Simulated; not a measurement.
# SrHfN2: stiffness from strained cells, part 4 of 4

Aim: the elastic tensor from the stress of slightly strained cells, and the moduli that follow. Runs: cell and atoms relaxed (PAW); reference run (PAW); cell relaxed at 10 GPa (PAW); at 10 GPa (PAW); strain amplitude 0.04 (PAW).

DFT PBEsol.

### 7 At 10 GPa, PAW

Contents of input.yaml:

```yaml
crystal:
  lattice:
    - [1.62956779433, 0.94083140472, 5.76515157949]
    - [-1.62956779433, 0.94083140472, 5.76515157949]
    - [0.0, -1.88166280944, 5.76515157949]
  atoms:
    - { symbol: Sr, position: [0.0, 0.0, 0.0] }
    - { symbol: Hf, position: [0.5, 0.5, 0.5] }
    - { symbol: "N", position: [0.233907868354, 0.233907868354, 0.233907868354] }
    - { symbol: "N", position: [0.766092131646, 0.766092131646, 0.766092131646] }
kpoints:
  mp_grid: { grid: [12, 12, 12] }
scf:
  occupations: { method: fixed }
hamiltonian:
  xc: pbesol
  pseudopotentials: { kind: paw }
elastic:
  mode: relaxed_ion
  stencil: two_point
  amplitude: 0.003
```

Launch:

```console
$ dft run input.yaml --threads 2 --pin off --max-ram 5120MiB --backend cpu --events-out ev --progress --plain --runs-dir out
```

Output:

```text
Engine: dft
Pseudopotentials: kind: paw
Pseudopotential: Sr, paw, valence charge 10, recommended cutoff 420 eV (normal), Sr.paw
Pseudopotential: Hf, paw, valence charge 26, recommended cutoff 420 eV (normal), Hf.paw
Pseudopotential: N, paw, valence charge 5, recommended cutoff 420 eV (normal), N.paw
Functional definition: PBEsol
  exchange = pbesol_x
  correlation = pbesol_c
Crystal: 4 atoms, lattice volume = 53.033 Å³
Basis set: ecut = 420 eV, 1063 PW (Γ), exchange–correlation on 90×90×90 points (8 copies of the dense FFT grid, shifted against one another)
Bands: 28, of which v1, the nominal top of the filled ones, is band 23 counted from 1 (22 counted from 0)
Symmetry: 12 space group operations
Space group: R-3m (ITA 166), of the structure as read, at distance tolerance 3.8e-5 Å
k-points: 189 of 1728
Non-local potential: Sr, projectors of the file, l = 0: 3, l = 1: 2, l = 2: 2
Non-local potential: Hf, projectors of the file, l = 0: 3, l = 1: 2, l = 2: 2, l = 3: 3
Non-local potential: N, projectors of the file, l = 0: 2, l = 1: 2, l = 2: 1
PAW form: soft (Blöchl's): semilocal exchange-correlation on the pseudo side does not see the compensation charge
PAW frozen core: Sr, regenerated for the run's functional, and the local potential with it (the file was generated under x = pbe(κ = 0.804, μ = 0.2195149727645171), c = pbe(β = 0.06672455060314922))
PAW frozen core: Hf, regenerated for the run's functional, and the local potential with it (the file was generated under x = pbe(κ = 0.804, μ = 0.2195149727645171), c = pbe(β = 0.06672455060314922))
PAW frozen core: N, regenerated for the run's functional, and the local potential with it (the file was generated under x = pbe(κ = 0.804, μ = 0.2195149727645171), c = pbe(β = 0.06672455060314922))
PAW one-centre angular grid: Sr, 110 points (default); XC on 64 Gauss nodes
PAW one-centre angular grid: Hf, 590 points (default); XC on 64 Gauss nodes
PAW one-centre angular grid: N, 110 points (default); XC on 64 Gauss nodes
Initial density: superposition of atomic densities (neutral atoms: chi_scale 0, normalization atom), corrected by the library's trained network
Initial wavefunctions: pseudopotential atomic-orbital guess
Functional: x = pbesol(κ = 0.804, μ = 0.12345679012345678), c = pbesol(β = 0.046)
SCF iter   1: F=—  HF=-19853.102649 eV  |F-HF|=—  |Δ(HF+E_count)|=         —  Δρ=1.47e-2  dr2=1.37e-1  ethr=1.77e-3  ⟨swp⟩=5.0  Hψ=21405  notcnv=0  defer=494
preconditioner: auto → Resta (q_TF=auto, 2.664 Å⁻¹)  ε∞=5.0  [insulator: Δε(μ)=0.002 eV  Ē_g=16.481 eV  n_scr=22 (ndim 8)  ℏωp=33.0 eV  f_vac=0.000  ε∞_Penn≈5.0]
SCF iter   2: F=—  HF=-19853.073354 eV  |F-HF|=—  |Δ(HF+E_count)|=   2.93e-2  Δρ=3.12e-3  dr2=5.18e-3  ethr=2.98e-4  ⟨swp⟩=2.1  Hψ=9044  notcnv=0  defer=555
SCF iter   3: F=—  HF=-19853.072434 eV  |F-HF|=—  |Δ(HF+E_count)|=   9.20e-4  Δρ=1.32e-3  dr2=1.16e-3  ethr=1.13e-5  ⟨swp⟩=2.0  Hψ=8327  notcnv=0  defer=560
SCF iter   4: F=—  HF=-19853.072289 eV  |F-HF|=—  |Δ(HF+E_count)|=   1.45e-4  Δρ=4.71e-4  dr2=1.26e-4  ethr=2.53e-6  ⟨swp⟩=2.0  Hψ=7806  notcnv=0  defer=558
SCF iter   5: F=—  HF=-19853.072196 eV  |F-HF|=—  |Δ(HF+E_count)|=   9.30e-5  Δρ=1.76e-4  dr2=1.41e-5  ethr=2.74e-7  ⟨swp⟩=2.0  Hψ=9456  notcnv=0  defer=406
SCF iter   6: F=—  HF=-19853.072198 eV  |F-HF|=—  |Δ(HF+E_count)|=   1.71e-6  Δρ=5.17e-5  dr2=2.92e-6  ethr=3.06e-8  ⟨swp⟩=2.0  Hψ=6367  notcnv=0  defer=225
SCF iter   7: F=—  HF=-19853.072121 eV  |F-HF|=—  |Δ(HF+E_count)|=   7.71e-5  Δρ=1.51e-5  dr2=1.25e-7  ethr=6.34e-9  ⟨swp⟩=2.6  Hψ=8527  notcnv=0  defer=206
SCF iter   8: F=—  HF=-19853.072121 eV  |F-HF|=—  |Δ(HF+E_count)|=   3.02e-8  Δρ=2.07e-6  dr2=1.71e-9  ethr=2.73e-10  ⟨swp⟩=2.1  Hψ=9284  notcnv=0  defer=206
SCF iter   9: F=—  HF=-19853.072121 eV  |F-HF|=—  |Δ(HF+E_count)|=  7.53e-10  Δρ=6.08e-7  dr2=2.68e-10  ethr=3.73e-12  ⟨swp⟩=2.1  Hψ=9484  notcnv=0  defer=206
SCF iter  10: F=—  HF=-19853.072121 eV  |F-HF|=—  |Δ(HF+E_count)|=  7.28e-11  Δρ=2.17e-7  dr2=2.27e-11  ethr=5.83e-13 (applied; sched 1.00e-12)  ⟨swp⟩=2.0  Hψ=7585  notcnv=0  defer=206
SCF iter  11: F=—  HF=-19853.072121 eV  |F-HF|=—  |Δ(HF+E_count)|=  3.64e-12  Δρ=3.18e-8  dr2=3.09e-13  ethr=4.93e-14 (applied; sched 1.00e-12)  ⟨swp⟩=2.0  Hψ=7720  notcnv=0  defer=206
SCF iter  12: F=-19853.072121 eV  HF=-19853.072121 eV  |F-HF|=3.64e-12  |Δ(HF+E_count)|=  3.64e-12  Δρ=1.12e-8  dr2=6.83e-14  ethr=1.00e-12  ⟨swp⟩=12.5  Hψ=30787  notcnv=0
SCF 1 converged in 12 iterations: F = -19853.072121 eV  dr2 = 6.83e-14
relax step   1: F+E_penalty+E_count = -19853.07212053 eV  Δ(F+E_penalty+E_count) = +0.000e0 eV  max|allowed force component| = 1.803e-4 eV/Å  Δτ_max = 0.0000 Å  (12 SCF iters, accepted)
Initial density: handed on by an earlier stage of this run
Initial wavefunctions: pseudopotential atomic-orbital guess (no wavefunctions were taken with the density)
iter 1 solved again at ethr=1.14e-6 eV; its pass at ethr=3.10e-3 eV (dr2=5.23e-4 eV) is discarded
SCF iter   1: F=—  HF=-19853.072192 eV  |F-HF|=—  |Δ(HF+E_count)|=         —  Δρ=2.70e-5  dr2=1.26e-6  ethr=1.14e-6  ⟨swp⟩=3.0  Hψ=35082  notcnv=0  defer=561
eigensolver tolerance schedule: the retry pair's looser diagonalisation over-reported the residual by 414.17 of it (diagonalisation noise at 0.18 of the residual, at the tolerance the schedule requests for it); recorded, not acted on — ethr = c·dr2/N_el stays at c = 1.0e-1
preconditioner: auto → Resta (q_TF=auto, 2.664 Å⁻¹)  ε∞=4.7  [insulator: Δε(μ)=0.050 eV  Ē_g=17.503 eV  n_scr=22 (ndim 8)  ℏωp=33.8 eV  f_vac=0.000  ε∞_Penn≈4.7]
SCF iter   2: F=—  HF=-19853.072121 eV  |F-HF|=—  |Δ(HF+E_count)|=   7.11e-5  Δρ=1.17e-5  dr2=1.83e-7  ethr=2.74e-9  ⟨swp⟩=2.5  Hψ=9659  notcnv=0  defer=525
SCF iter   3: F=—  HF=-19853.072121 eV  |F-HF|=—  |Δ(HF+E_count)|=   4.87e-8  Δρ=2.68e-6  dr2=3.32e-9  ethr=3.97e-10  ⟨swp⟩=2.7  Hψ=8362  notcnv=0  defer=525
SCF iter   4: F=—  HF=-19853.072121 eV  |F-HF|=—  |Δ(HF+E_count)|=   2.14e-9  Δρ=1.02e-6  dr2=5.26e-10  ethr=7.23e-12  ⟨swp⟩=2.0  Hψ=9460  notcnv=0  defer=525
SCF iter   5: F=—  HF=-19853.072121 eV  |F-HF|=—  |Δ(HF+E_count)|=  5.82e-11  Δρ=5.29e-7  dr2=1.43e-10  ethr=1.14e-12  ⟨swp⟩=2.0  Hψ=9253  notcnv=0  defer=525
SCF iter   6: F=—  HF=-19853.072121 eV  |F-HF|=—  |Δ(HF+E_count)|=  5.09e-11  Δρ=1.37e-7  dr2=7.32e-12  ethr=3.11e-13 (applied; sched 1.00e-12)  ⟨swp⟩=2.0  Hψ=7944  notcnv=0  defer=525
SCF iter   7: F=—  HF=-19853.072121 eV  |F-HF|=—  |Δ(HF+E_count)|=    0.00e0  Δρ=6.21e-8  dr2=1.40e-12  ethr=1.59e-14 (applied; sched 1.00e-12)  ⟨swp⟩=2.0  Hψ=9464  notcnv=0  defer=525
SCF iter   8: F=-19853.072121 eV  HF=-19853.072121 eV  |F-HF|=7.28e-12  |Δ(HF+E_count)|=    0.00e0  Δρ=1.02e-8  dr2=3.75e-14  ethr=1.00e-12  ⟨swp⟩=3.7  Hψ=24495  notcnv=0
SCF 2 converged in 8 iterations: F = -19853.072121 eV  dr2 = 3.75e-14
relax step   2: F+E_penalty+E_count = -19853.07212053 eV  Δ(F+E_penalty+E_count) = -5.275e-10 eV  max|allowed force component| = 1.464e-4 eV/Å  Δτ_max = 0.0000 Å  (8 SCF iters, accepted)
Initial wavefunctions: those handed on with the density
iter 1 solved again at ethr=1.00e-12 eV; its pass at ethr=3.10e-3 eV (dr2=1.85e-10 eV) is discarded
SCF iter   1: F=—  HF=-19853.072118 eV  |F-HF|=—  |Δ(HF+E_count)|=         —  Δρ=4.70e-7  dr2=2.46e-10  ethr=1.00e-12  ⟨swp⟩=2.3  Hψ=22426  notcnv=0  defer=370
preconditioner: auto → Resta (q_TF=auto, 2.664 Å⁻¹)  ε∞=4.7  [insulator: Δε(μ)=0.050 eV  Ē_g=17.498 eV  n_scr=22 (ndim 8)  ℏωp=33.8 eV  f_vac=0.000  ε∞_Penn≈4.7]
SCF iter   2: F=—  HF=-19853.072121 eV  |F-HF|=—  |Δ(HF+E_count)|=   2.66e-6  Δρ=1.99e-7  dr2=3.62e-11  ethr=5.36e-13 (applied; sched 1.00e-12)  ⟨swp⟩=2.0  Hψ=8930  notcnv=0  defer=370
SCF iter   3: F=—  HF=-19853.072121 eV  |F-HF|=—  |Δ(HF+E_count)|=  1.09e-11  Δρ=8.35e-8  dr2=3.75e-12  ethr=7.86e-14 (applied; sched 1.00e-12)  ⟨swp⟩=2.0  Hψ=6253  notcnv=0  defer=370
SCF iter   4: F=—  HF=-19853.072121 eV  |F-HF|=—  |Δ(HF+E_count)|=    0.00e0  Δρ=2.52e-8  dr2=1.96e-13  ethr=8.15e-15 (applied; sched 1.00e-12)  ⟨swp⟩=2.0  Hψ=7938  notcnv=0  defer=370
SCF iter   5: F=-19853.072121 eV  HF=-19853.072121 eV  |F-HF|=0.00e0  |Δ(HF+E_count)|=  3.64e-12  Δρ=1.13e-8  dr2=5.58e-14  ethr=1.00e-12  ⟨swp⟩=4.7  Hψ=19683  notcnv=0
SCF 3 converged in 5 iterations: F = -19853.072121 eV  dr2 = 5.58e-14
relax step   3: F+E_penalty+E_count = -19853.07212054 eV  Δ(F+E_penalty+E_count) = -1.011e-9 eV  max|allowed force component| = 7.156e-8 eV/Å  Δτ_max = 0.0000 Å  (5 SCF iters, accepted)
[... 32 lines left out ...]
relax step   1: F+E_penalty+E_count = -19853.06159796 eV  Δ(F+E_penalty+E_count) = +0.000e0 eV  max|allowed force component| = 1.482e-2 eV/Å  Δτ_max = 0.0000 Å  (12 SCF iters, accepted)
[... 29 lines left out ...]
relax step   1: F+E_penalty+E_count = -19853.07188101 eV  Δ(F+E_penalty+E_count) = +0.000e0 eV  max|allowed force component| = 2.013e-2 eV/Å  Δτ_max = 0.0000 Å  (11 SCF iters, accepted)
[... 12 lines left out ...]
relax step   2: F+E_penalty+E_count = -19853.07191616 eV  Δ(F+E_penalty+E_count) = -3.514e-5 eV  max|allowed force component| = 4.827e-4 eV/Å  Δτ_max = 0.0018 Å  (9 SCF iters, accepted)
SCF iter   1: F=—  HF=-19853.071914 eV  |F-HF|=—  |Δ(HF+E_count)|=         —  Δρ=2.30e-6  dr2=4.43e-9  ethr=8.98e-11  ⟨swp⟩=5.0  Hψ=54121  notcnv=0  defer=478
SCF iter   2: F=—  HF=-19853.071916 eV  |F-HF|=—  |Δ(HF+E_count)|=   2.66e-6  Δρ=1.21e-6  dr2=1.05e-9  ethr=9.64e-12  ⟨swp⟩=2.0  Hψ=19545  notcnv=0  defer=478
SCF iter   3: F=—  HF=-19853.071916 eV  |F-HF|=—  |Δ(HF+E_count)|=  2.55e-10  Δρ=6.19e-7  dr2=2.06e-10  ethr=2.28e-12  ⟨swp⟩=2.0  Hψ=19713  notcnv=0  defer=478
SCF iter   4: F=—  HF=-19853.071916 eV  |F-HF|=—  |Δ(HF+E_count)|=  4.37e-11  Δρ=1.28e-7  dr2=8.43e-12  ethr=4.47e-13 (applied; sched 1.00e-12)  ⟨swp⟩=2.0  Hψ=19992  notcnv=0  defer=478
SCF iter   5: F=—  HF=-19853.071916 eV  |F-HF|=—  |Δ(HF+E_count)|=  3.64e-12  Δρ=5.53e-8  dr2=1.36e-12  ethr=1.83e-14 (applied; sched 1.00e-12)  ⟨swp⟩=2.0  Hψ=23795  notcnv=0  defer=478
SCF iter   6: F=-19853.071916 eV  HF=-19853.071916 eV  |F-HF|=3.64e-12  |Δ(HF+E_count)|=  3.64e-12  Δρ=1.76e-8  dr2=9.62e-14  ethr=1.00e-12  ⟨swp⟩=3.6  Hψ=60822  notcnv=0
SCF 28 converged in 6 iterations: F = -19853.071916 eV  dr2 = 9.62e-14
relax step   3: F+E_penalty+E_count = -19853.07191617 eV  Δ(F+E_penalty+E_count) = -1.680e-8 eV  max|allowed force component| = 9.863e-7 eV/Å  Δτ_max = 0.0000 Å  (6 SCF iters, accepted)
iter 1 solved again at ethr=1.00e-12 eV; its pass at ethr=3.10e-3 eV (dr2=6.38e-12 eV) is discarded
SCF iter   1: F=—  HF=-19853.071914 eV  |F-HF|=—  |Δ(HF+E_count)|=         —  Δρ=1.05e-7  dr2=1.14e-12  ethr=1.00e-12  ⟨swp⟩=2.1  Hψ=53991  notcnv=0  defer=476
SCF iter   2: F=—  HF=-19853.071916 eV  |F-HF|=—  |Δ(HF+E_count)|=   2.66e-6  Δρ=6.89e-8  dr2=1.30e-12  ethr=2.48e-15 (applied; sched 1.00e-12)  ⟨swp⟩=3.2  Hψ=33491  notcnv=0  defer=476
SCF iter   3: F=—  HF=-19853.071916 eV  |F-HF|=—  |Δ(HF+E_count)|=  3.64e-12  Δρ=4.12e-8  dr2=2.41e-13  ethr=2.82e-15 (applied; sched 1.00e-12)  ⟨swp⟩=2.0  Hψ=15801  notcnv=0  defer=476
SCF iter   4: F=-19853.071916 eV  HF=-19853.071916 eV  |F-HF|=0.00e0  |Δ(HF+E_count)|=    0.00e0  Δρ=2.26e-8  dr2=6.36e-14  ethr=1.00e-12  ⟨swp⟩=3.2  Hψ=50503  notcnv=0
SCF 29 converged in 4 iterations: F = -19853.071916 eV  dr2 = 6.36e-14
SCF converged after 10 iterations
Free energy (F): -19853.072121 eV
Harris-Foulkes:  -19853.072121 eV  (|F-HF|=7.28e-12)
Internal energy: -19853.072121 eV  (E = F + TS)
E sigma→0 (E₀):  -19853.072121 eV
Fermi energy:    15.665568 eV
--- Per-component energies (eV) ---
  E_band       = 31.638840
  E_kinetic    = 937.048659
  E_local      = -7316.979981  (includes V_loc(G=0)·N_el)
  E_nonlocal   = -942.098050
  E_hartree    = 3299.927934
  E_xc         = -593.099884
  E_vxc        = -585.784121  (∫ρ·V_xc dr)
  E_paw        = -9696.703276  (= ΣΔE_a)
  E_vpaw       = 1339.596284  (= ΣTr[D̂ρ^β])
  E_aug_tail   = 0.000184  (compensation charges beyond the density's cutoff)
  E_ewald      = -5542.609343
  E_core_change = 1.441637  (= ΣΔE_core)
  E_smearing   = -0.000000  (= −TS)
  E_closure    = -0.000000  (closes the sum)
  Σ components = -19853.072121   (vs F -19853.072121, Δ=0.00e0)
--- Forces (eV/Å), atoms counted from 1 ---
  atom   1  Sr    -0.00000000     0.00000000     0.00000000
  atom   2  Hf     0.00000000     0.00000000    -0.00000000
  atom   3  N      0.00000000     0.00000000    -0.00000001
  atom   4  N     -0.00000000    -0.00000000     0.00000001
  max |Σ_I F_I| component: 4.63e-18 eV/Å
--- Stress (GPa, compression-positive) ---
        9.994545       0.000000       0.000000
        0.000000       9.994545      -0.000000
        0.000000      -0.000000       9.997716
  P = ⅓ Tr σ = 9.9956 GPa (99.956 kbar)
--- Band table (eV; the first three rows and the last of 189) ---
  k-point 0: bands = ["-45.1327", "-17.9099", "-14.0434", "-13.6189", "-13.6189", "-0.7299", "0.7546", "0.7546", "1.5741", "4.1922", "4.9488", "4.9644", "4.9644", "4.9927", "4.9927", "5.0451", "5.4784", "10.8575", "12.5253", "12.5253", "15.4911", "15.6656", "15.6656", "18.1010", "18.7697", "18.7697", "19.7636", "21.3283"]
  k-point 1: bands = ["-45.1305", "-17.8912", "-14.0341", "-13.6632", "-13.6281", "-0.6924", "0.5151", "0.7243", "1.7977", "4.1354", "4.9507", "4.9667", "4.9669", "4.9899", "4.9922", "5.0407", "5.4098", "11.0468", "12.5845", "12.6031", "15.0554", "15.3685", "15.4696", "18.2665", "18.7944", "19.0707", "20.0530", "21.0634"]
  k-point 2: bands = ["-45.1247", "-17.8395", "-14.0090", "-13.7819", "-13.6530", "-0.5805", "0.0335", "0.6427", "2.2381", "3.9710", "4.9559", "4.9736", "4.9765", "4.9826", "4.9907", "5.0294", "5.2720", "11.4883", "12.6710", "12.8053", "13.9410", "15.0630", "15.1028", "18.1884", "19.2866", "19.7615", "20.2611", "20.8249"]
  k-point 188: bands = ["-45.1327", "-17.9159", "-14.0266", "-13.6189", "-13.6189", "-1.1189", "0.7538", "0.7538", "3.0008", "3.2646", "4.9485", "4.9631", "4.9631", "4.9922", "4.9922", "5.0451", "5.1473", "12.0464", "12.7272", "12.7272", "13.6489", "15.1227", "15.1227", "18.8153", "19.1988", "19.1988", "19.4086", "21.5261"]
--- Elastic constants: 3 strain directions × 2 members + reference (group order 12) ---
  dense FFT box of the reference and of every strained cell: 45×45×45
  strains applied: 11, 33, 23; error gains: componentwise 1.00 (the most a stress slope's error grows in a printed constant), spectral 1.41 (1 for all six strains in a standard setting)
  reference relaxed by the batch: 3 steps; max|allowed force component| 1.80e-4 eV/Å at the deck's positions, 7.16e-8 at the last accepted step, 1.02e-8 by the solve of record
  largest displacement 8.6e-6 Å; the constants are those of the deck's cell at these positions:
  atoms:
    - { symbol: Sr, position: [-6.121788643768711e-23, -6.121788643768949e-23, -6.121788643769475e-23] }
    - { symbol: Hf, position: [0.5, 0.5, 0.5] }
    - { symbol: N, position: [0.23390836367877035, 0.23390836367877035, 0.23390836367877035] }
    - { symbol: N, position: [0.7660916363212298, 0.7660916363212298, 0.7660916363212298] }
  C = ∂σ_k/∂η_j (tension-positive GPa; Voigt order 11 22 33 23 13 12):
       392.929    104.291    115.100     30.890      0.000      0.000
       104.291    392.929    115.100    -30.890      0.000      0.000
       115.099    115.099    423.917     -0.000      0.000      0.000
        30.900    -30.900      0.000    137.109      0.000      0.000
         0.000      0.000      0.000      0.000    137.109     30.900
         0.000      0.000      0.000      0.000     30.890    144.319
  reference stress σ⁰ (GPa):     -9.995     -9.995     -9.998      0.000     -0.000     -0.000
  C* (energy form; C + prestress term) asymmetry max|C*_kj − C*_jk| = 1.047e-2 GPa — a small one proves nothing (zero by symmetry where the batch's group is 432, −43m or m−3m); a large one is finite-difference/SCF noise where every solve meets its electron count
  moduli (Voigt/Reuss/Hill, GPa): K = 208.75/208.31/208.53   G = 142.06/136.30/139.18   E = 341.55   ν = 0.227
  mechanically stable: yes (min eigenvalue of sym C = 109.61 GPa)
  strain η (Voigt 11):  stress-route row diagonal C_11 = 392.93 GPa, energy-path curvature d²(F+E_count+ΔE)/dδ²/Ω₀ = 392.80 GPa
         δ    σ_11 (GPa)             F (eV)   n_scf  n_hpsi   n_pw
    -3.000e-3     -11.1837      -19853.0616083       4  159071   1063   relax 4 steps, max|allowed force component| 1.28e-6 eV/Å
     3.000e-3      -8.8261      -19853.0814684       4  163303   1066   relax 3 steps, max|allowed force component| 9.14e-7 eV/Å
  strain η (Voigt 33):  stress-route row diagonal C_33 = 423.92 GPa, energy-path curvature d²(F+E_count+ΔE)/dδ²/Ω₀ = 423.97 GPa
         δ    σ_33 (GPa)             F (eV)   n_scf  n_hpsi   n_pw
    -3.000e-3     -11.2750      -19853.0615659       4   63783   1066   relax 3 steps, max|allowed force component| 3.56e-8 eV/Å
     3.000e-3      -8.7315      -19853.0814027       5   67008   1069   relax 3 steps, max|allowed force component| 1.68e-8 eV/Å
  strain η (Voigt 23):  stress-route row diagonal C_44 = 137.11 GPa, energy-path curvature d²(F+E_count+ΔE)/dδ²/Ω₀ = 142.08 GPa
         δ    σ_23 (GPa)             F (eV)   n_scf  n_hpsi   n_pw
    -3.000e-3      -0.4095      -19853.0719117       4  162649   1068   relax 3 steps, max|allowed force component| 1.94e-5 eV/Å
     3.000e-3       0.4131      -19853.0719162       4  164878   1066   relax 3 steps, max|allowed force component| 9.86e-7 eV/Å
```

It took 5.8 min on 2 threads of Arm Neoverse V1, shared host; peak memory 0.9 GiB.

C in GPa (Voigt order xx, yy, zz, yz, xz, xy):

```
392.9 104.3 115.1  30.9   0.0   0.0
104.3 392.9 115.1 -30.9   0.0   0.0
115.1 115.1 423.9   0.0   0.0   0.0
 30.9 -30.9   0.0 137.1   0.0   0.0
  0.0   0.0   0.0   0.0 137.1  30.9
  0.0   0.0   0.0   0.0  30.9 144.3
```

### 8 Strain amplitude 0.04, PAW

Contents of input.yaml:

```yaml
crystal:
  lattice:
    - [1.65985316316, 0.95831667056, 5.86127372218]
    - [-1.65985316316, 0.95831667056, 5.86127372218]
    - [0.0, -1.91663334113, 5.86127372218]
  atoms:
    - { symbol: Sr, position: [0.0, 0.0, 0.0] }
    - { symbol: Hf, position: [0.5, 0.5, 0.5] }
    - { symbol: "N", position: [0.233133654366, 0.233133654366, 0.233133654366] }
    - { symbol: "N", position: [0.766866345634, 0.766866345634, 0.766866345634] }
kpoints:
  mp_grid: { grid: [12, 12, 12] }
scf:
  occupations: { method: fixed }
hamiltonian:
  xc: pbesol
  pseudopotentials: { kind: paw }
elastic:
  mode: relaxed_ion
  stencil: two_point
  amplitude: 0.04
```

Launch:

```console
$ dft run input.yaml --threads 2 --pin off --max-ram 5120MiB --backend cpu --events-out ev --progress --plain --runs-dir out
```

Output, shortened:

```text
[...]
[... 5 set-up lines as earlier in the session ...]
[...]
Crystal: 4 atoms, lattice volume = 55.940 Å³
[...]
  strain η (Voigt 23):  stress-route row diagonal C_44 = 111.86 GPa, energy-path curvature d²(F+E_count+ΔE)/dδ²/Ω₀ = 111.98 GPa
         δ    σ_23 (GPa)             F (eV)   n_scf  n_hpsi   n_pw
    -4.000e-2      -4.2137      -19853.1287304       4  164147   1118   relax 5 steps, max|allowed force component| 1.59e-6 eV/Å
     4.000e-2       4.7354      -19853.1262444       5  172597   1120   relax 6 steps, max|allowed force component| 1.49e-5 eV/Å
```

Run time: 8.7 min. Hardware: 2 threads of Arm Neoverse V1, shared host; peak memory 0.94 GiB.

These settings are unsound, so nothing is quoted from this run.

### 9 Side by side

| run | C11 | C12 | C13 | C14 | C33 | C44 | K | G | E | Poisson ratio |
| --- | --- | --- | --- | --- | --- | --- | --- | --- | --- | --- |
| ions relaxed, PAW | 336.7 | 80.3 | 77.0 | 15.6 | 362.6 | 111.9 | 167.1 | 122.5 | 295.4 | 0.205 |
| at 10 GPa, PAW | 392.9 | 104.3 | 115.1 | 30.9 | 423.9 | 137.1 | 208.5 | 139.2 | 341.6 | 0.227 |

Constants and moduli in GPa; K, G and E are Hill averages.

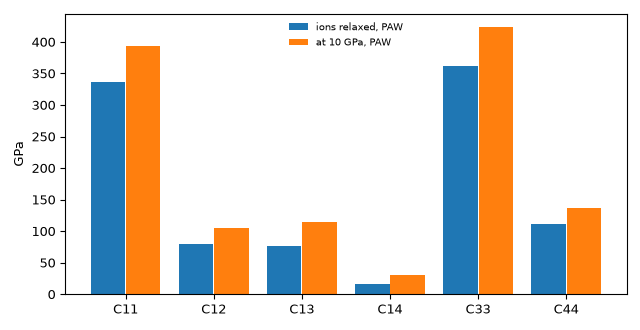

Elastic constants by run.

### 10 Outcome

The summary covers parts 1 to 4.

```
                           quantity              value
                          C11 (PAW)            337 GPa
                          C12 (PAW)             80 GPa
                          C13 (PAW)             77 GPa
                          C14 (PAW)             16 GPa
                          C33 (PAW)            363 GPa
                          C44 (PAW)            112 GPa
    bulk, shear and Young's modulus  167, 123, 295 GPa
Debye temperature from sound speeds              510 K
         universal anisotropy index               0.11
```

All eigenvalues are positive, so the crystal is mechanically stable; by PAW K = 167 and G = 123 GPa, K/G = 1.36, on the brittle side of Pugh's rough line at 1.75, which was drawn for metals. Young's modulus runs from 255 to 334 GPa with direction. At 10 GPa K rises to 209 GPa. Cautions: frozen-core PAW files fitted under PBE, their cores solved anew for the functional of the run; no spin-orbit coupling on heavy atoms; the gap is tiny at this level, and band order or a closed gap can change these values.
